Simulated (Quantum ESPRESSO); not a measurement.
# How the atoms sit in TiBr₂

TiBr₂, trigonal, space group P3̄m1 (No. 164); a = 3.475 Å and c = 6.634 Å. Cell and atoms were relaxed with vdW-DF2 in Quantum ESPRESSO.

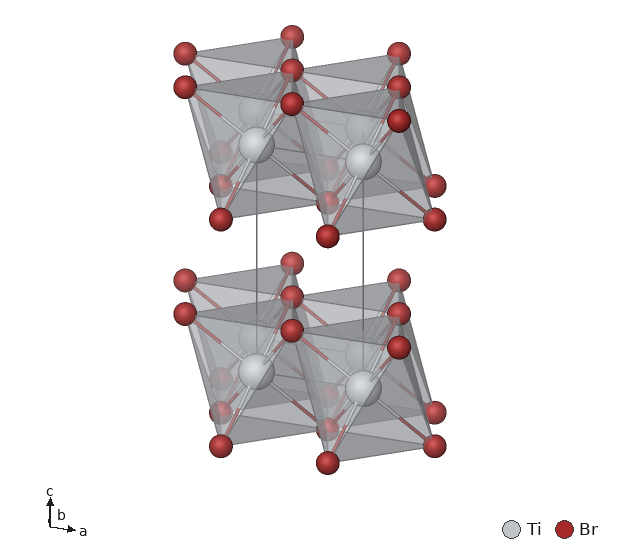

The Ti atoms sit inside the shaded polyhedra. The frame is the conventional cell. Atoms beyond the cell are drawn where they complete the neighbours of those inside.

Around each Ti lie six Br, at the corners of a distorted octahedron, 2.62 Å away. The TiBr₆ octahedra share edges with one another. Each Br is bound to three Ti. The bonds drawn link the atoms into layers; none run from one layer to the next.

The conventional cell holds 1 formula unit in 69.4 Å³, which makes a density of 4.97 g/cm³.

The run (Quantum ESPRESSO's pw.x, cell relaxation, rev-vdW-DF2, TiBr2, 3 atoms, k-mesh 9×9×6, cutoff 612.3 eV) took 2.5 min on 8 MPI ranks of AMD EPYC 7B13 (Zen 3), shared host.

[This study's Quantum ESPRESSO runs used version 7.5.]
